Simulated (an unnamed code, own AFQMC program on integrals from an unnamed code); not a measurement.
# Al₂NH (singlet): AFQMC on the coupled-cluster ladder, cc-pVDZ

Aim: compute Al₂NH (singlet) with auxiliary-field quantum Monte Carlo on the same integrals as coupled cluster, and set the energies side by side.

Program: unnamed code, Gaussian basis, and an in-house AFQMC program on its integrals; all values are calculated. Level of theory: cc-pVDZ, frozen cores. These are calculated values, not measurements.

Plan: PBE (unrestricted); r2SCAN (unrestricted); PBE0 (unrestricted); B3LYP (unrestricted); wB97M-V (unrestricted); B2PLYP (unrestricted); CCSD(T) on RHF; CCSDT(Q) on RHF; CCSD(T) on RHF; CCSD(T) on RHF; Phaseless AFQMC, single-determinant trial on RHF; Free-projection AFQMC, CISD trial on RHF; UHF; CCSD(T) on UHF; CCSDT(Q) on UHF; Free-projection AFQMC, CISD trial on UHF.

3 further runs of the same task are left out: 3 that didn't finish.

## Step 1: The system

The geometry is a PBE0/def2-TZVP stationary point (not a proven minimum).

4 atoms, charge 0, spin multiplicity 1.

Atoms are counted from 1 here; the program's logs count them from 0.

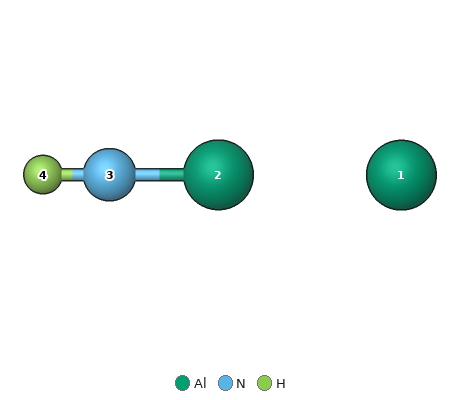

The structure; aluminium teal, nitrogen blue, hydrogen green; atoms are numbered from 1 in the order of the file.

Coordinates:

```
atom   x (Å)   y (Å)    z (Å)
 Al1  0.0000  0.0000  -3.1306
 Al2  0.0000  0.0000  -0.3812
  N3  0.0000  0.0000   1.2559
  H4  0.0000  0.0000   2.2559
```

## Step 2: PBE (unrestricted)

File in.yaml:

```yaml
crystal:
  periodic: [false, false, false]
  atoms:
    - {symbol: Al, position_ang: [0.000000, 0.000000, -3.130600]}
    - {symbol: Al, position_ang: [0.000000, 0.000000, -0.381202]}
    - {symbol: N, position_ang: [0.000000, 0.000000, 1.255893]}
    - {symbol: H, position_ang: [0.000000, 0.000000, 2.255908]}
basis:
  gaussian: {orbitals: cc-pVDZ}
magnetization: {spin_polarized: true, initial_magnetization: 0}
hamiltonian: {xc: {name: PBE}}
output: {orbitals: {seedname: orbitals}}
```

On the command line:

```sh
dft run in.yaml --threads 1 --pin off --events-out ev --progress --plain --max-ram 1843MiB
```

What it wrote:

```text
Functional definition: PBE
  name "PBE"
  cite "Perdew, Burke & Ernzerhof, Phys. Rev. Lett. 77, 3865 (1996) doi:10.1103/PhysRevLett.77.3865"
  parent pbe
  parameter kappa = 0.804
  parameter beta = 0.06672455060314922
  exchange = pbe_x(kappa = kappa, mu = beta*pi^2/3)
  correlation = pbe_c(beta = beta)
544 factors; integrals over basis functions are off by at most 1.3e-3 eV
mean field evaluation 1: about -14671.4398 eV, gradient 5.9e1 eV
mean field evaluation 2: about -14441.9910 eV, gradient 1.2e2 eV
mean field evaluation 4: about -14564.9441 eV, gradient 7.9e1 eV
mean field evaluation 8: about -14688.9303 eV, gradient 3.3e0 eV
mean field evaluation 16: about -14689.0001 eV, gradient 5.0e-5 eV
mean field evaluation 32: about -14688.9984 eV, gradient 2.8e-1 eV
mean field evaluation 64: about -14687.1249 eV, gradient 2.1e0 eV
mean field evaluation 96: about -14687.1948 eV, gradient 5.2e0 eV
mean field -14689.00007294 eV, -539.8107961185 hartree, gradient 4.9e-5 eV, S^2 0.000000; 9 other end points of the search recorded, 0 dependent functions left out
reference -14689.00010631 eV, -539.8107973451 hartree; 17, 17 occupied and 38, 38 virtual orbitals, 544 factors
Total energy: -14689.00010631 eV, -539.8107973451 hartree
```

Wall time 8.5 s (1 thread of Arm Neoverse V1, shared host).

From the report: ⟨S²⟩ of the determinant 0.000 (pure singlet: 0.00).

## Step 3: r2SCAN (unrestricted)

Changes to in.yaml since step 2:

```diff
@@ -10,3 +10,2 @@
 magnetization: {spin_polarized: true, initial_magnetization: 0}
-hamiltonian: {xc: {name: PBE}}
-output: {orbitals: {seedname: orbitals}}
+hamiltonian: {xc: {name: r2SCAN}}
```

Same command.

What it wrote, shortened:

```text
Functional definition: r2SCAN
  name "r2SCAN"
  cite "Furness, Kaplan, Ning, Perdew & Sun, J. Phys. Chem. Lett. 11, 8208 (2020) doi:10.1021/acs.jpclett.0c02405"
  cite "Furness, Kaplan, Ning, Perdew & Sun, J. Phys. Chem. Lett. 11, 9248 (2020) doi:10.1021/acs.jpclett.0c03077"
  parent r2scan
[...]
544 factors; integrals over basis functions are off by at most 1.3e-3 eV
[...]
mean field -14695.56787032 eV, -540.0521582207 hartree, gradient 1.1e-5 eV, S^2 0.000000; 7 other end points of the search recorded, 0 dependent functions left out
reference -14695.56788448 eV, -540.0521587409 hartree; 17, 17 occupied and 38, 38 virtual orbitals, 544 factors
Total energy: -14695.56788448 eV, -540.0521587409 hartree
```

Run time: 13 s. Hardware: 1 thread of Arm Neoverse V1, shared host.

From the report: ⟨S²⟩ of the determinant 0.000 (pure singlet: 0.00).

## Step 4: PBE0 (unrestricted)

Changes to in.yaml since step 3:

```diff
@@ -10,2 +10,3 @@
 magnetization: {spin_polarized: true, initial_magnetization: 0}
-hamiltonian: {xc: {name: r2SCAN}}
+hamiltonian: {xc: {name: PBE0}}
+output: {orbitals: {seedname: orbitals}}
```

Same command.

What it wrote, shortened:

```text
Functional definition: PBE0
  name "PBE0"
  cite "Adamo & Barone, J. Chem. Phys. 110, 6158 (1999) doi:10.1063/1.478522"
  cite "Perdew, Burke & Ernzerhof, Phys. Rev. Lett. 77, 3865 (1996) doi:10.1103/PhysRevLett.77.3865"
  parent pbe
[...]
544 factors; integrals over basis functions are off by at most 1.3e-3 eV
[...]
mean field -14689.99878981 eV, -539.8474982867 hartree, gradient 2.0e-5 eV, S^2 0.000000; 3 other end points of the search recorded, 0 dependent functions left out
reference -14689.99881493 eV, -539.8474992099 hartree; 17, 17 occupied and 38, 38 virtual orbitals, 544 factors
Total energy: -14689.99881493 eV, -539.8474992099 hartree
```

Wall time 3.1 s (1 thread of Arm Neoverse V1, shared host).

From the report: ⟨S²⟩ of the determinant 0.000 (pure singlet: 0.00).

## Step 5: B3LYP (unrestricted)

Changes to in.yaml since step 4:

```diff
@@ -10,3 +10,2 @@
 magnetization: {spin_polarized: true, initial_magnetization: 0}
-hamiltonian: {xc: {name: PBE0}}
-output: {orbitals: {seedname: orbitals}}
+hamiltonian: {xc: {name: B3LYP}}
```

Launched as before.

What it wrote, shortened:

```text
Functional definition: B3LYP
  name "B3LYP"
  cite "Stephens, Devlin, Chabalowski & Frisch, J. Phys. Chem. 98, 11623 (1994) doi:10.1021/j100096a001"
  cite "Becke, Phys. Rev. A 38, 3098 (1988) doi:10.1103/PhysRevA.38.3098"
  cite "Lee, Yang & Parr, Phys. Rev. B 37, 785 (1988) doi:10.1103/PhysRevB.37.785"
  cite "Vosko, Wilk & Nusair, Can. J. Phys. 58, 1200 (1980) doi:10.1139/p80-159"
[...]
544 factors; integrals over basis functions are off by at most 1.3e-3 eV
[...]
mean field -14699.15700641 eV, -540.1840565393 hartree, gradient 1.1e-5 eV, S^2 0.000000; 3 other end points of the search recorded, 0 dependent functions left out
reference -14699.15721739 eV, -540.1840642926 hartree; 17, 17 occupied and 38, 38 virtual orbitals, 544 factors
Total energy: -14699.15721739 eV, -540.1840642926 hartree
```

It took 2.7 s on 1 thread of Arm Neoverse V1, shared host.

From the report: ⟨S²⟩ of the determinant 0.000 (pure singlet: 0.00).

## Step 6: wB97M-V (unrestricted)

Changes to in.yaml since step 5:

```diff
@@ -10,2 +10,3 @@
 magnetization: {spin_polarized: true, initial_magnetization: 0}
-hamiltonian: {xc: {name: B3LYP}}
+hamiltonian: {xc: {name: wB97M-V}}
+output: {orbitals: {seedname: orbitals}}
```

Launched as before.

What it wrote, shortened:

```text
Functional definition: wB97M-V
  name "wB97M-V"
  cite "Mardirossian & Head-Gordon, J. Chem. Phys. 144, 214110 (2016) doi:10.1063/1.4952647"
  cite "Becke, J. Chem. Phys. 107, 8554 (1997) doi:10.1063/1.475007"
  cite "Vydrov & Van Voorhis, J. Chem. Phys. 133, 244103 (2010) doi:10.1063/1.3521275"
  # Of w^i u^j: cxij and so on, Table III.
[...]
  gx(w, u) = 1 - cx + cx01*u + cx10*w
  gss(w, u) = css00 + css04*u^4 + css10*w + css20*w^2 + css43*w^4*u^3
  gos(w, u) = cos00 + cos10*w + (cos20 + cos21*u)*w^2 + (cos60 + cos61*u)*w^6
[...]
      + integral(e_c_pw_mod_opposite_spin*gos(b97_w_opposite, b97_u_opposite)) + vv10(b, c)
544 factors; integrals over basis functions are off by at most 1.3e-3 eV
181 factors; integrals over basis functions are off by at most 2.2e-5 eV
[...]
mean field -14696.76952829 eV, -540.0963183363 hartree, gradient 1.8e-5 eV, S^2 0.000000; 2 other end points of the search recorded, 0 dependent functions left out
reference -14696.76956809 eV, -540.0963197992 hartree; 17, 17 occupied and 38, 38 virtual orbitals, 544 factors
Total energy: -14696.76956809 eV, -540.0963197992 hartree
```

Run time: 11 s. Hardware: 1 thread of Arm Neoverse V1, shared host.

From the report: ⟨S²⟩ of the determinant 0.000 (pure singlet: 0.00).

## Step 7: B2PLYP (unrestricted)

Changes to in.yaml since step 6:

```diff
@@ -10,3 +10,3 @@
 magnetization: {spin_polarized: true, initial_magnetization: 0}
-hamiltonian: {xc: {name: wB97M-V}}
-output: {orbitals: {seedname: orbitals}}
+hamiltonian: {xc: {name: B2PLYP}}
+correlation: {electrons: outside_noble_gas}
```

Same command.

What it wrote, shortened:

```text
Functional definition: B2PLYP
  name "B2PLYP"
  cite "Grimme, J. Chem. Phys. 124, 034108 (2006) doi:10.1063/1.2148954"
  cite "Becke, Phys. Rev. A 38, 3098 (1988) doi:10.1103/PhysRevA.38.3098"
  cite "Lee, Yang & Parr, Phys. Rev. B 37, 785 (1988) doi:10.1103/PhysRevB.37.785"
[...]
544 factors; integrals over basis functions are off by at most 1.3e-3 eV
[...]
mean field -14687.51522137 eV, -539.7562288301 hartree, gradient 1.6e-6 eV, S^2 0.000000; 8 other end points of the search recorded, 0 dependent functions left out
11 core orbitals not correlated: weight in the atoms' cores, before any rotation towards them, 1.000 or more for the frozen orbitals, at most 0.000 for the correlated occupied ones
reference -14687.51535582 eV, -539.7562337711 hartree; 6, 6 occupied and 38, 38 virtual orbitals, 544 factors
second order -10.14897435 eV of doubles, -0.00000000 eV of singles
Total energy: -14690.25557890 eV, -539.8569351117 hartree
```

Run time: 7 s. Hardware: 1 thread of Arm Neoverse V1, shared host.

From the report: ⟨S²⟩ of the determinant 0.000 (pure singlet: 0.00).

## Step 8: CCSD(T) on RHF

Changes to in.yaml since step 7:

```diff
@@ -9,4 +9,3 @@
   gaussian: {orbitals: cc-pVDZ}
-magnetization: {spin_polarized: true, initial_magnetization: 0}
-hamiltonian: {xc: {name: B2PLYP}}
-correlation: {electrons: outside_noble_gas}
+magnetization: {spin_polarized: false}
+correlation: {method: ccsd_t, electrons: outside_noble_gas, hamiltonian_folder: ham}
```

Same command.

What it wrote, shortened:

```text
Functional definition: HF
  name "HF"
  cite "Fock, Z. Phys. 61, 126 (1930) doi:10.1007/BF01340294"
  parent pbe
[...]
544 factors; integrals over basis functions are off by at most 1.3e-3 eV
[...]
mean field -14661.26148906 eV, -538.7914219630 hartree, gradient 2.1e-6 eV, S^2 0.000000; 0 other end points of the search recorded, 0 dependent functions left out; unrestricted orbitals would lower it
11 core orbitals not correlated: weight in the atoms' cores, before any rotation towards them, 1.000 or more for the frozen orbitals, at most 0.000 for the correlated occupied ones
reference -14661.26148906 eV, -538.7914219630 hartree; 6, 6 occupied and 38, 38 virtual orbitals, 544 factors
second order -7.65536017 eV of doubles, -0.00000000 eV of singles
cycle   1  -7.70841935 eV  change   -5.3e-2 eV  update   1.7e-1
[...]
cycle  14  -8.31038083 eV  change    5.1e-6 eV  update   5.1e-6
perturbative correction -0.42170943 eV, -0.0154975359 hartree
Total energy: -14669.99357933 eV, -539.1123203616 hartree
```

Wall time 1.2 s (1 thread of Arm Neoverse V1, shared host).

From the report: correlation -8.7321 eV; T1 0.038; largest double amplitude 0.08.

This run also writes the integrals to the folder ham.

## Step 9: CCSDT(Q) on RHF

Changes to in.yaml since step 8:

```diff
@@ -10,2 +10,2 @@
 magnetization: {spin_polarized: false}
-correlation: {method: ccsd_t, electrons: outside_noble_gas, hamiltonian_folder: ham}
+correlation: {method: ccsdt_q, electrons: outside_noble_gas}
```

Launched as before.

What it wrote, shortened:

```text
Functional definition: HF
  name "HF"
  cite "Fock, Z. Phys. 61, 126 (1930) doi:10.1007/BF01340294"
  parent pbe
[...]
1001 factors; integrals over basis functions are off by at most 1.7e-7 eV
[...]
mean field -14661.26160108 eV, -538.7914260796 hartree, gradient 2.1e-6 eV, S^2 0.000000; 0 other end points of the search recorded, 0 dependent functions left out; unrestricted orbitals would lower it
11 core orbitals not correlated: weight in the atoms' cores, before any rotation towards them, 1.000 or more for the frozen orbitals, at most 0.000 for the correlated occupied ones
reference -14661.26160108 eV, -538.7914260796 hartree; 6, 6 occupied and 38, 38 virtual orbitals, 1001 factors
second order -7.65538902 eV of doubles, -0.00000000 eV of singles
cycle   1  -7.70842730 eV  change   -5.3e-2 eV  update   1.8e-1
[...]
cycle  23  -8.76753144 eV  change   -7.0e-8 eV  update   1.0e-6
perturbative correction -0.07258431 eV, -0.0026674243 hartree
Total energy: -14670.10171684 eV, -539.1162943416 hartree
```

It took 18 s on 1 thread of Arm Neoverse V1, shared host; peak memory 0.32 GiB.

From the report: correlation -8.8401 eV; T1 0.044; largest double amplitude 0.08.

## Step 10: CCSD(T) on RHF

Changes to in.yaml since step 9:

```diff
@@ -8,4 +8,4 @@
 basis:
-  gaussian: {orbitals: cc-pVDZ}
+  gaussian: {orbitals: def2-TZVPP}
 magnetization: {spin_polarized: false}
-correlation: {method: ccsdt_q, electrons: outside_noble_gas}
+correlation: {method: ccsd_t, electrons: outside_noble_gas}
```

The command is unchanged.

What it wrote, shortened:

```text
Functional definition: HF
  name "HF"
  cite "Fock, Z. Phys. 61, 126 (1930) doi:10.1007/BF01340294"
  parent pbe
[...]
792 factors; integrals over basis functions are off by at most 1.3e-3 eV
[...]
mean field -14662.21319755 eV, -538.8263966050 hartree, gradient 2.7e-6 eV, S^2 0.000000; 5 other end points of the search recorded, 0 dependent functions left out; unrestricted orbitals would lower it
determinant -14662.21319755 eV, -538.8263966050 hartree, with singles and doubles -14671.99700957 eV, -539.1859450648 hartree
determinant -14653.33641865 eV, -538.5001809974 hartree, with no singles and doubles
determinant -14662.21319755 eV, -538.8263966050 hartree, with singles and doubles -14671.87499910 eV, -539.1814612628 hartree
11 core orbitals not correlated: weight in the atoms' cores, before any rotation towards them, 1.000 or more for the frozen orbitals, at most 0.000 for the correlated occupied ones
reference -14662.21319755 eV, -538.8263966050 hartree; 6, 6 occupied and 112, 112 virtual orbitals, 792 factors
second order -9.15291424 eV of doubles, -0.00000000 eV of singles
cycle   1  -9.66474351 eV  change   -2.9e-3 eV  update   4.9e-3
[...]
cycle   9  -9.66546568 eV  change    1.5e-6 eV  update   6.6e-6
perturbative correction -0.54924585 eV, -0.0201844127 hartree
Total energy: -14672.42790908 eV, -539.2017803299 hartree
```

It took 13 s on 1 thread of Arm Neoverse V1, shared host; peak memory 0.54 GiB.

From the report: correlation -10.2147 eV; T1 0.032; largest double amplitude 0.07.

## Step 11: CCSD(T) on RHF

Changes to in.yaml since step 10:

```diff
@@ -8,3 +8,3 @@
 basis:
-  gaussian: {orbitals: def2-TZVPP}
+  gaussian: {orbitals: "def2-QZVPP.json"}
 magnetization: {spin_polarized: false}
```

Launched as before.

What it wrote, shortened:

```text
Functional definition: HF
  name "HF"
  cite "Fock, Z. Phys. 61, 126 (1930) doi:10.1007/BF01340294"
  parent pbe
[...]
1354 factors; integrals over basis functions are off by at most 1.0e-3 eV
[...]
mean field -14662.65065442 eV, -538.8424728483 hartree, gradient 2.1e-6 eV, S^2 0.000000; 2 other end points of the search recorded, 0 dependent functions left out; unrestricted orbitals would lower it
11 core orbitals not correlated: weight in the atoms' cores, before any rotation towards them, 1.000 or more for the frozen orbitals, at most 0.000 for the correlated occupied ones
reference -14662.65065442 eV, -538.8424728483 hartree; 6, 6 occupied and 210, 210 virtual orbitals, 1354 factors
second order -9.79169280 eV of doubles, -0.00000000 eV of singles
cycle   1  -9.59883417 eV  change    1.9e-1 eV  update   1.4e-1
[...]
cycle  14  -10.15243162 eV  change    1.3e-5 eV  update   5.9e-6
perturbative correction -0.59517760 eV, -0.0218723734 hartree
Total energy: -14673.39826364 eV, -539.2374402021 hartree
```

Wall time 4 min (1 thread of Arm Neoverse V1, shared host); peak memory 1.2 GiB.

From the report: correlation -10.7476 eV; T1 0.030; largest double amplitude 0.06.

## Step 12: Phaseless AFQMC, single-determinant trial on RHF

It reads the integrals that the CCSD(T) run on this determinant wrote.

On the command line:

```sh
afqmc ham --method phaseless --trial hf --walkers 120 --populations 1 --least-time 40 --time-step 0.005 --steps-per-block 20 --equilibration-blocks 112 --max-blocks 600 --target-error 0.00126 --factor-cut 1e-05 --seed 8208 --taylor-order 6
```

What it wrote:

```text
orbitals 44  electrons 6 6  factors 325 of 544
reference energy -538.79142196 Eh
CCSD correlation -0.30540041 Eh in 14 cycles, weight of the determinant in the CISD state 0.7965
energy of the start -538.791422 Eh
 block  time / (1/Eh)  mean weight  energy / Eh
     1     0.100  1.0020  -538.856191
     2     0.200  1.0020  -538.907594
     3     0.300  1.0010  -538.930914
     4     0.400  1.0019  -538.963353
     5     0.500  1.0022  -538.987437
     6     0.600  1.0008  -538.991391
     7     0.700  0.9999  -539.000519
     8     0.800  0.9992  -538.999869
     9     0.900  0.9984  -539.014470
    10     1.000  1.0027  -539.036919
    18     1.800  0.9986  -539.057556
    35     3.500  1.0009  -539.100347
    52     5.200  0.9989  -539.138914
    69     6.900  1.0020  -539.140640
    86     8.600  1.0002  -539.110282
   103    10.300  0.9997  -539.105496
   120    12.000  1.0021  -539.191851
   137    13.700  0.9976  -539.096556
   154    15.400  0.9996  -539.101275
   171    17.100  1.0000  -539.085672
   188    18.800  1.0012  -539.082739
   205    20.500  1.0001  -539.084432
   222    22.200  0.9995  -539.091969
   239    23.900  1.0007  -539.148982
   256    25.600  1.0013  -539.097529
   273    27.300  1.0012  -539.120093
   290    29.000  0.9985  -539.148579
   307    30.700  0.9968  -539.125140
   324    32.400  0.9986  -539.111630
   341    34.100  1.0011  -539.073011
   358    35.800  1.0003  -539.089164
   375    37.500  0.9992  -539.098719
   392    39.200  1.0006  -539.113512
   409    40.900  0.9997  -539.096782
   426    42.600  1.0001  -539.202269
   443    44.300  1.0013  -539.079630
   460    46.000  1.0004  -539.139655
   477    47.700  0.9996  -539.084464
   494    49.400  0.9990  -539.050443
   511    51.100  0.9975  -539.144091
   528    52.800  0.9991  -539.113865
   545    54.500  1.0015  -539.149647
   562    56.200  0.9981  -539.157057
   579    57.900  1.0019  -539.184772
   596    59.600  1.0014  -539.071603
   613    61.300  1.0014  -539.144785
   630    63.000  0.9998  -539.145058
   647    64.700  1.0004  -539.109264
   664    66.400  0.9987  -539.098047
   681    68.100  0.9996  -539.074595
   698    69.800  1.0010  -539.103030
blocks merged  error / Eh  count
     1  0.001467  600
     2  0.001943  300
     4  0.002472  150
     8  0.002906  75
    16  0.003333  37
    32  0.003574  18
    64  0.004608  9
energy -539.122067 +/- 0.003574 Eh
```

Hardware: 1 thread of Arm Neoverse V1, shared host.

Energy -14670.2588 ± 0.0973 eV. Caveats: constraint bias not in the error; error above the target. The error still grows with block length (0.0907 to 0.1254 eV), so the bar may be too small.

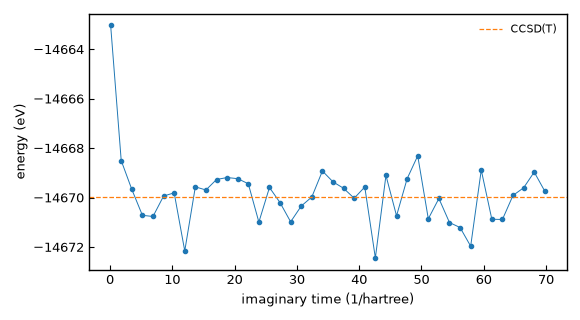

Block energies along the walk.

## Step 13: Free-projection AFQMC, CISD trial on RHF

It reads the integrals that the CCSD(T) run on this determinant wrote.

On the command line:

```sh
afqmc ham --method free --trial cisd --walkers 60 --time-step 0.03 --max-blocks 80 --target-error 0.00042 --factor-cut 1e-05 --seed 9799 --times 0,0.21,0.42,0.81,1.2,1.8,2.4,3 --taylor-order 8
```

What it wrote:

```text
orbitals 44  electrons 6 6  factors 325 of 544
reference energy -538.79142196 Eh
CCSD correlation -0.30540041 Eh in 14 cycles, weight of the determinant in the CISD state 0.7965
repeat  energy at the last time / Eh  error
    10  -539.114995  0.004242
    20  -539.113082  0.003256
    30  -539.114180  0.002598
    40  -539.116200  0.002329
    50  -539.117141  0.002066
    60  -539.117115  0.001963
    70  -539.116700  0.001814
    80  -539.116468  0.001652
time / (1/Eh)  energy / Eh  error  mean overlap
  0.00  -539.099259  0.001076  1.2630
  0.21  -539.104544  0.000896  1.2609
  0.42  -539.107539  0.000881  1.2483
  0.81  -539.109009  0.000723  1.2661
  1.20  -539.111911  0.000905  1.2474
  1.80  -539.111767  0.001196  1.2806
  2.40  -539.115734  0.001266  1.2617
  3.00  -539.116468  0.001652  1.2187
energy -539.116468 +/- 0.001652 Eh
```

Energy -14670.1064 ± 0.0450 eV. The run doesn't count as converged. Caveats: remainder of the start not in the error; start not forgotten; error above the target.

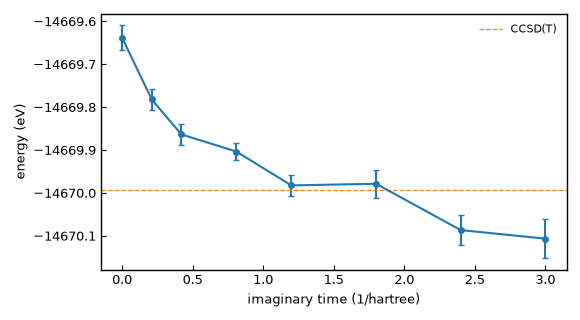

Energy against projection time, with error bars.

## Step 14: UHF

Changes to in.yaml since step 11:

```diff
@@ -8,4 +8,5 @@
 basis:
-  gaussian: {orbitals: "def2-QZVPP.json"}
-magnetization: {spin_polarized: false}
-correlation: {method: ccsd_t, electrons: outside_noble_gas}
+  gaussian: {orbitals: cc-pVDZ}
+magnetization: {spin_polarized: true, initial_magnetization: 0}
+hamiltonian: {xc: hf}
+output: {orbitals: {seedname: orbitals}}
```

On the command line:

```sh
dft run in.yaml --threads 1 --pin off --events-out ev --progress --plain --max-ram 1843MiB
```

What it wrote, shortened:

```text
Functional definition: HF
  name "HF"
  cite "Fock, Z. Phys. 61, 126 (1930) doi:10.1007/BF01340294"
  parent pbe
[...]
544 factors; integrals over basis functions are off by at most 1.3e-3 eV
[...]
mean field -14661.30438183 eV, -538.7929982433 hartree, gradient 9.0e-6 eV, S^2 0.723634; 11 other end points of the search recorded, 0 dependent functions left out
reference -14661.30438183 eV, -538.7929982433 hartree; 17, 17 occupied and 38, 38 virtual orbitals, 544 factors
Total energy: -14661.30438183 eV, -538.7929982433 hartree
```

Wall time 5.5 s (1 thread of Arm Neoverse V1, shared host); peak memory 0.28 GiB.

From the report: ⟨S²⟩ of the determinant 0.724 (pure singlet: 0.00). The determinant is far from a pure spin state, so its energy mixes those of several spin states (harmless only where they are near-degenerate, as at dissociation).

(Part 1 of 2 ends here.)
